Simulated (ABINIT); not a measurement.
Two runs on LiF (Griceite).

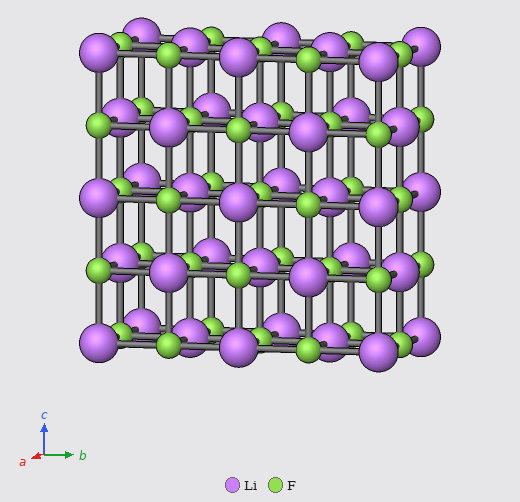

The structure (lithium purple, fluorine green). 1×2×2 conventional cells are drawn. Some periodic images of atoms are drawn too.

```xyz
2
Lattice="0.0000 2.0140 2.0140 2.0140 0.0000 2.0140 2.0140 2.0140 0.0000" Properties=species:S:1:pos:R:3 pbc="T T T"
Li    0.0000    0.0000    0.0000
F     2.0140    2.0140    2.0140
```

The cell and positions come from the Crystallography Open Database and are kept as given unless a step says otherwise.

The first (ABINIT, G0W0 on PBE, norm-conserving files, 6×6×6 mesh, 126 bands, screening to 261.2 eV, Godby-Needs plasmon pole) moved the gap on the mesh from 9.11 eV to 13.42 eV.

Q: What gap does the second give (ABINIT, evGW0 on PBE, norm-conserving files, 6×6×6 mesh, 126 bands, screening to 261.2 eV, Godby-Needs plasmon pole, carried to self-consistency)?

14.07 eV, that is +0.64 eV from the first. Updating the levels in G widens the gap a little.

Wall times in the study that this comes from, which may hold more runs than are used here (ABINIT, PBE, LiF, 2 atoms, cutoff 36 Ha), all on 4 MPI ranks of Intel Xeon Platinum 8488C (Sapphire Rapids), shared host:

| run | k-mesh | bands | screening cutoff | frequencies | runs | wall time |
| --- | --- | --- | --- | --- | --- | --- |
| SCF | 8×8×8 | – | – | – | 1 | 3.8 s |
| states at fixed density | 6×6×6 | 134 | – | – | 1 | 5.8 s |
| screening | 6×6×6 | 126 | 9.6 Ha | plasmon pole | 1 | 66 s |
| G0W0 self-energy | 6×6×6 | 126 | 9.6 Ha | plasmon pole | 1 | 6.8 s |
| evGW0 self-energy, one cycle | 6×6×6 | 126 | 9.6 Ha | plasmon pole | 3 | 10 to 11 min each |

Each time is that of one step. Some steps read the files of earlier runs, which need not all be listed here.

[Paths, hosts, dates, memory and timing lines, banners, echoed tables and standing remarks are left out of the program output.]

[Logs are printed without paths, hosts, clocks, repeated set-up lines and the standing remarks that a program may print on its own settings, such as how far it seeks lower states.]

[Runs of the session that timed out or met a known fault of the program may be left out.]

[Hosts, paths, dates, database ids (printed as entryN), source tags and the programs' standing remarks are cut or masked in the printed files.]

[G0W0 gaps are taken among the corrected bands and points alone; a level outside them can change the order at an edge.]

[Where the unnamed code stands beside ABINIT at settings called matched, ABINIT's density can come from a denser mesh and the files from another edition; pairs whose starting gaps differed by over 0.03 eV were left out, so agreement reads better than it is.]
